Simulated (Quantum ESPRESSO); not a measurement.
# CoPS3: which magnetic order is lowest

Does CoPS3 prefer parallel or opposed moments?

Method: PBEsol; plane waves with GBRV 1.5 PBEsol potentials, no spin-orbit coupling, in Quantum ESPRESSO 7.5.

**What experiment says.**

For CoPS3, monoclinic layered (single crystal, mostly single-domain, 4 K), “The magnetic properties and structure of the quasi-two-dimensional antiferromagnet CoPS3” (2017, arxiv:1706.07989) gives, by single-crystal neutron diffraction (D10): moment (total ordered moment per Co, refined from D10 data) 3.36 ± 0.09 μB [refined total moment including orbital part; model-dependent, the other refinement of the …].

### 1. The starting structure

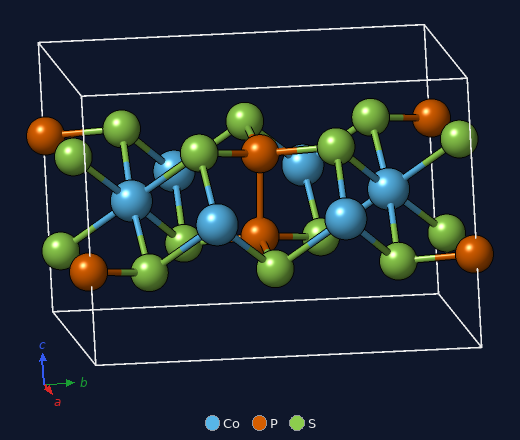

Start, viewed slightly off an axis; cobalt blue, phosphorus orange, sulfur green. This picture shows the conventional cell, with its axes. Some periodic images of atoms are drawn too.

Structure file:

```cif
data_structure
_symmetry_space_group_name_H-M 'P 1'
_symmetry_Int_Tables_number 1
_cell_length_a 5.7696
_cell_length_b 5.7696
_cell_length_c 6.8596
_cell_angle_alpha 98.086
_cell_angle_beta 98.086
_cell_angle_gamma 119.991
_cell_volume 189.79
loop_
_atom_site_label
_atom_site_type_symbol
_atom_site_fract_x
_atom_site_fract_y
_atom_site_fract_z
_atom_site_occupancy
Co1 Co 0.33328 0.66672 0.50000 1
Co2 Co 0.66672 0.33328 0.50000 1
P3 P 0.05566 0.05566 0.66432 1
P4 P 0.94434 0.94434 0.33568 1
S5 S 0.07270 0.42739 0.71739 1
S6 S 0.57261 0.92730 0.28261 1
S7 S 0.28110 0.28110 0.28185 1
S8 S 0.71890 0.71890 0.71815 1
S9 S 0.42739 0.07270 0.71739 1
S10 S 0.92730 0.57261 0.28261 1
```

The cell comes from Materials Project 2023-11-01, a database of computed structures, and need not be the stable phase.

### 2. Start 1: ferro ++

The signs are those of the starting moments on the seeded atoms, the atoms that are given a moment.

Contents of pw.in:

```
&CONTROL
  calculation = 'scf'
  prefix = 'pwscf'
  outdir = './tmp'
  pseudo_dir = './pseudo'
  disk_io = 'nowf'
/
&SYSTEM
  ibrav = 0
  celldm(1) = 8
  nat = 10
  ntyp = 3
  ecutwfc = 40
  ecutrho = 280
  nbnd = 56
  occupations = 'smearing'
  smearing = 'fd'
  degauss = 0.00367493
  nspin = 2
  starting_magnetization(1) = 0.1765
  starting_magnetization(2) = 0
  starting_magnetization(3) = 0
/
&ELECTRONS
  conv_thr = 2d-08
  electron_maxstep = 150
  mixing_beta = 0.3
/
ATOMIC_SPECIES
Co     58.9332 co_pbesol_v1.2.uspp.F.UPF
P      30.9738 p_pbesol_v1.5.uspp.F.UPF
S      32.0600 s_pbesol_v1.4.uspp.F.UPF
CELL_PARAMETERS alat
   0.6815325614355   -1.1802364824711    0.0000000000000
   0.6815325614355    1.1802364824711    0.0000000000000
  -0.4557709969944    0.0000000000000    1.5549306698146
ATOMIC_POSITIONS crystal
Co      0.3332840000    0.6667160000    0.5000000000
Co      0.6667160000    0.3332840000    0.5000000000
P       0.0556550000    0.0556550000    0.6643210000
P       0.9443450000    0.9443450000    0.3356790000
S       0.0727000000    0.4273870000    0.7173930000
S       0.5726130000    0.9273000000    0.2826070000
S       0.2811000000    0.2811000000    0.2818470000
S       0.7189000000    0.7189000000    0.7181530000
S       0.4273870000    0.0727000000    0.7173930000
S       0.9273000000    0.5726130000    0.2826070000
K_POINTS automatic
4 4 4 0 0 0
```

Launch:

```console
OMP_NUM_THREADS=1 mpirun -n 4 pw.x -nk 4 -in pw.in > pw.out
```

What it wrote:

```text
Program PWSCF v.7.5 starts

     Message from routine setup:
     using ibrav=0 with symmetry is DISCOURAGED, use correct ibrav instead

     K-points division:     npool     =       4
     Subspace diagonalization in iterative solution of the eigenvalue problem:

     G-vector sticks info
     --------------------
     sticks:   dense  smooth     PW     G-vecs:    dense   smooth      PW
     Sum        2287    1303    409               101267    43675    7557

     Using Slab Decomposition

     bravais-lattice index     =            0
     lattice parameter (alat)  =       8.0000  a.u.
     unit-cell volume          =    1280.7567 (a.u.)^3
     number of atoms/cell      =           10
     number of atomic types    =            3
     number of electrons       =        80.00
     number of Kohn-Sham states=           56
     kinetic-energy cutoff     =      40.0000  Ry
     charge density cutoff     =     280.0000  Ry
     scf convergence threshold =      2.0E-08
     mixing beta               =       0.3000
     number of iterations used =            8  plain     mixing
     Exchange-correlation= SLA  PW   PSX  PSC
                           (   1   4  10   8   0   0   0)

     celldm(1)=   8.000000  celldm(2)=   0.000000  celldm(3)=   0.000000
     celldm(4)=   0.000000  celldm(5)=   0.000000  celldm(6)=   0.000000

     crystal axes: (cart. coord. in units of alat)
               a(1) = (   0.681533  -1.180236   0.000000 )
               a(2) = (   0.681533   1.180236   0.000000 )
               a(3) = (  -0.455771   0.000000   1.554931 )

     reciprocal axes: (cart. coord. in units 2 pi/alat)
               b(1) = (  0.733641 -0.423644  0.215040 )
               b(2) = (  0.733641  0.423644  0.215040 )
               b(3) = ( -0.000000  0.000000  0.643115 )

     PseudoPot. # 1 for Co read from file:
     co_pbesol_v1.2.uspp.F.UPF
     Pseudo is Ultrasoft + core correction, Zval = 17.0
     Generated by new atomic code, or converted to UPF format
     Using radial grid of  863 points,  6 beta functions with:
                l(1) =   0
                l(2) =   0
                l(3) =   1
                l(4) =   1
                l(5) =   2
                l(6) =   2
     Q(r) pseudized with  8 coefficients,  rinner =    1.200   1.200   1.200
                                                       1.200   1.200

     PseudoPot. # 2 for P  read from file:
     p_pbesol_v1.5.uspp.F.UPF
     Pseudo is Ultrasoft + core correction, Zval =  5.0
     Generated by new atomic code, or converted to UPF format
     Using radial grid of  903 points,  6 beta functions with:
                l(1) =   0
                l(2) =   0
                l(3) =   1
                l(4) =   1
                l(5) =   2
                l(6) =   2
     Q(r) pseudized with  8 coefficients,  rinner =    1.300   1.300   1.300
                                                       1.300   1.300

     PseudoPot. # 3 for S  read from file:
     s_pbesol_v1.4.uspp.F.UPF
     Pseudo is Ultrasoft + core correction, Zval =  6.0
     Generated by new atomic code, or converted to UPF format
     Using radial grid of  907 points,  6 beta functions with:
                l(1) =   0
                l(2) =   0
                l(3) =   1
                l(4) =   1
                l(5) =   2
                l(6) =   2
     Q(r) pseudized with  8 coefficients,  rinner =    1.300   1.300   1.300
                                                       1.300   1.300

     atomic species   valence    mass     pseudopotential
     Co               17.00    58.93320     Co( 1.00)
     P                 5.00    30.97380     P ( 1.00)
     S                 6.00    32.06000     S ( 1.00)

     Starting magnetic structure
     atomic species   magnetization
     Co              0.176
     P               0.000
     S               0.000

      4 Sym. Ops., with inversion, found

   Cartesian axes

     site n.     atom                  positions (alat units)
         1        Co     tau(   1) = (   0.4536471   0.3935286   0.7774653  )
         2        Co     tau(   2) = (   0.4536471  -0.3935286   0.7774653  )
         3        P      tau(   3) = (  -0.2269169   0.0000000   1.0329731  )
         4        P      tau(   4) = (   1.1342110   0.0000000   0.5219576  )
         5        S      tau(   5) = (   0.0138587   0.4186145   1.1154964  )
         6        S      tau(   6) = (   0.8934355   0.4186145   0.4394343  )
         7        S      tau(   7) = (   0.2546999   0.0000000   0.4382525  )
         8        S      tau(   8) = (   0.6525942   0.0000000   1.1166781  )
         9        S      tau(   9) = (   0.0138587  -0.4186145   1.1154964  )
        10        S      tau(  10) = (   0.8934355  -0.4186145   0.4394343  )

     number of k points=    24  Fermi-Dirac smearing, width (Ry)=  0.0037
                       cart. coord. in units 2pi/alat
        k(    1) = (   0.0000000   0.0000000   0.0000000), wk =   0.0156250
        k(    2) = (   0.0000000   0.0000000   0.1607789), wk =   0.0312500
        k(    3) = (   0.0000000   0.0000000  -0.3215577), wk =   0.0156250
        k(    4) = (   0.1834102   0.1059110   0.0537600), wk =   0.0625000
        k(    5) = (   0.1834102   0.1059110   0.2145388), wk =   0.0625000
        [... 19 further k-points ...]

     Dense  grid:   101267 G-vectors     FFT dimensions: (  60,  60,  72)

     Smooth grid:    43675 G-vectors     FFT dimensions: (  45,  45,  54)

     Check: negative core charge=   -0.000011
     Generating pointlists ...
     new r_m :   0.2290 (alat units)  1.8320 (a.u.) for type    1
     new r_m :   0.2021 (alat units)  1.6167 (a.u.) for type    2
     new r_m :   0.2021 (alat units)  1.6167 (a.u.) for type    3

     Initial potential from superposition of free atoms

     starting charge      77.9995, renormalised to      80.0000
     Starting wfcs are   58 randomized atomic wfcs

     Self-consistent Calculation

     iteration #  1     ecut=    40.00 Ry     beta= 0.30
     Davidson diagonalization with overlap
     ethr =  1.00E-02,  avg # of iterations =  5.9

     total energy              =    -769.46244473 Ry
     estimated scf accuracy    <       6.34271530 Ry

     total magnetization       =     6.76 Bohr mag/cell
     absolute magnetization    =     6.94 Bohr mag/cell

     iteration #  2     ecut=    40.00 Ry     beta= 0.30
     Davidson diagonalization with overlap
     ethr =  7.93E-03,  avg # of iterations =  2.4

     total energy              =    -770.70938469 Ry
     estimated scf accuracy    <      17.11911114 Ry

     total magnetization       =     0.87 Bohr mag/cell
     absolute magnetization    =     1.07 Bohr mag/cell

     iteration #  3     ecut=    40.00 Ry     beta= 0.30
     Davidson diagonalization with overlap
     ethr =  7.93E-03,  avg # of iterations =  1.7

     total energy              =    -771.61878070 Ry
     estimated scf accuracy    <       0.67356553 Ry

     total magnetization       =     2.69 Bohr mag/cell
     absolute magnetization    =     3.09 Bohr mag/cell

     [... further iterations left out ...]

     iteration # 18     ecut=    40.00 Ry     beta= 0.30
     Davidson diagonalization with overlap
     ethr =  1.64E-08,  avg # of iterations =  1.5

     total energy              =    -771.77091065 Ry
     estimated scf accuracy    <       0.00000295 Ry

     total magnetization       =     1.81 Bohr mag/cell
     absolute magnetization    =     2.01 Bohr mag/cell

     iteration # 19     ecut=    40.00 Ry     beta= 0.30
     Davidson diagonalization with overlap
     ethr =  3.68E-09,  avg # of iterations =  2.9

     total energy              =    -771.77091506 Ry
     estimated scf accuracy    <       0.00000012 Ry

     total magnetization       =     1.79 Bohr mag/cell
     absolute magnetization    =     1.99 Bohr mag/cell

     iteration # 20     ecut=    40.00 Ry     beta= 0.30
     Davidson diagonalization with overlap
     ethr =  1.48E-10,  avg # of iterations =  6.5

     total energy              =    -771.77091522 Ry
     estimated scf accuracy    <       0.00000011 Ry

     total magnetization       =     1.79 Bohr mag/cell
     absolute magnetization    =     1.99 Bohr mag/cell

     iteration # 21     ecut=    40.00 Ry     beta= 0.30
     Davidson diagonalization with overlap
     ethr =  1.34E-10,  avg # of iterations =  2.0

     Magnetic moment per site  (integrated on atomic sphere of radius R)
     atom   1 (R=0.229)  charge= 15.2656  magn=  0.7001
     atom   2 (R=0.229)  charge= 15.2656  magn=  0.7001
     atom   3 (R=0.202)  charge=  2.1392  magn=  0.0294
     atom   4 (R=0.202)  charge=  2.1392  magn=  0.0294
     atom   5 (R=0.202)  charge=  3.1014  magn=  0.0162
     atom   6 (R=0.202)  charge=  3.1014  magn=  0.0162
     atom   7 (R=0.202)  charge=  3.1000  magn=  0.0162
     atom   8 (R=0.202)  charge=  3.1000  magn=  0.0162
     atom   9 (R=0.202)  charge=  3.1014  magn=  0.0162
     atom  10 (R=0.202)  charge=  3.1014  magn=  0.0162

     End of self-consistent calculation

     [... lines left out ...]
     the Fermi energy is     7.5385 ev

!    total energy              =    -771.77091527 Ry
     estimated scf accuracy    <       0.00000002 Ry
     smearing contrib. (-TS)   =      -0.00225007 Ry
     internal energy E=F+TS    =    -771.76866520 Ry

     The total energy is F=E-TS. E is the sum of the following terms:
     one-electron contribution =    -716.41292639 Ry
     hartree contribution      =     389.67981644 Ry
     xc contribution           =    -126.72324022 Ry
     ewald contribution        =    -318.31231503 Ry

     total magnetization       =     1.79 Bohr mag/cell
     absolute magnetization    =     1.99 Bohr mag/cell

     convergence has been achieved in  21 iterations

=------------------------------------------------------------------------------=
   JOB DONE.
=------------------------------------------------------------------------------=
```

Run time: 2.3 min. Hardware: 4 MPI ranks of Intel Xeon Platinum 8488C (Sapphire Rapids), shared host; peak memory 1.1 GiB; 9 min of CPU time.

Spin moment in the atom's sphere by atom:

```csv
atom,spin moment in the atom's sphere (μB)
Co1,0.700
Co2,0.700
P3,0.029
P4,0.029
S5,0.016
S6,0.016
S7,0.016
S8,0.016
S9,0.016
S10,0.016
```

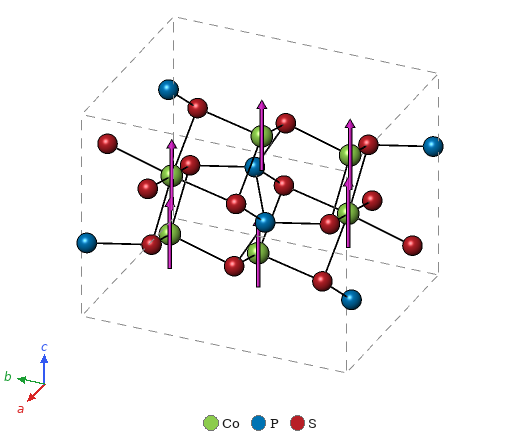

Spin moment in the atom's sphere as arrows, the longest 0.700 μB. Up and down stand for the sign. Arrows give size and sign along the axis of quantisation, drawn up and down the page. Some periodic images of atoms are drawn too.

This step gave:

```
smearing term TS       : 0.03061 eV
magnetization          : 1.791 μB
absolute magnetization : 1.986 μB
final state            : ferromagnetic
```

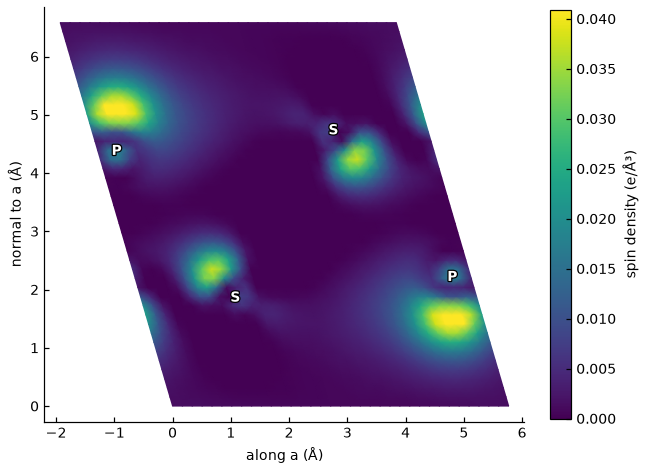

Spin density in the ac plane of the conventional cell at fractional y = 0.000, with atoms of P and S within 0.2 Å of it.

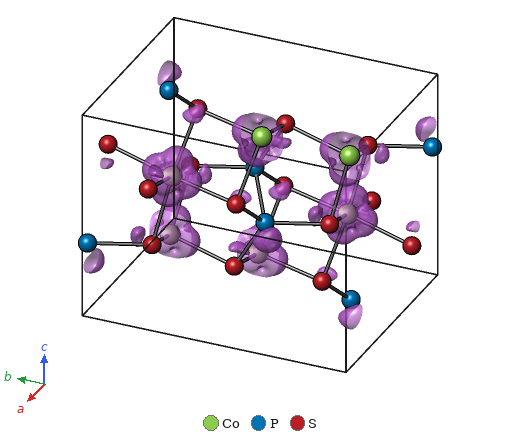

Surface of spin density = 0.028 e/Å³, which holds about 70 % of the integral of its size.

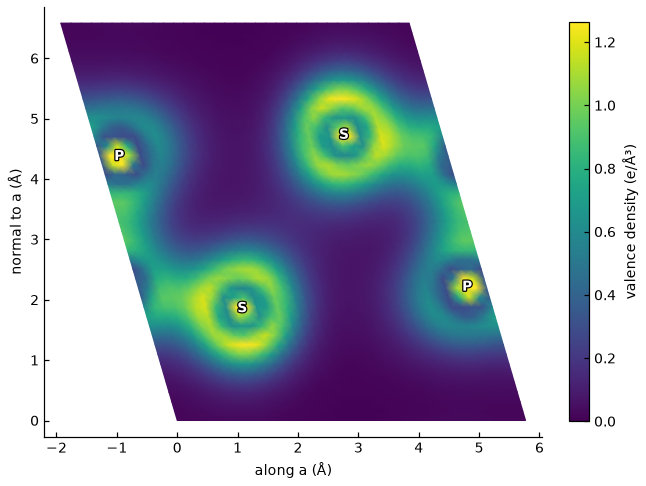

Valence density in the ac plane of the conventional cell at fractional y = 0.000, with atoms of P and S within 0.2 Å of it. It is the smooth field of the valence electrons, not physical close to the nuclei.

(Part 1 of 3 ends here.)

[Logs and program files are shortened in this print: banners, set-up blocks, solver, clock and traceback lines can be left out without a mark of their own.]

[Logs are printed without paths, hosts, clocks, repeated set-up lines and the standing remarks that a program may print on its own settings, such as how far it seeks lower states.]

[Hosts, paths, dates, database ids (printed as entryN), source tags and the programs' standing remarks are cut or masked in the printed files.]

[Where a cell is said to come from a database of computed structures, the database is the Materials Project.]
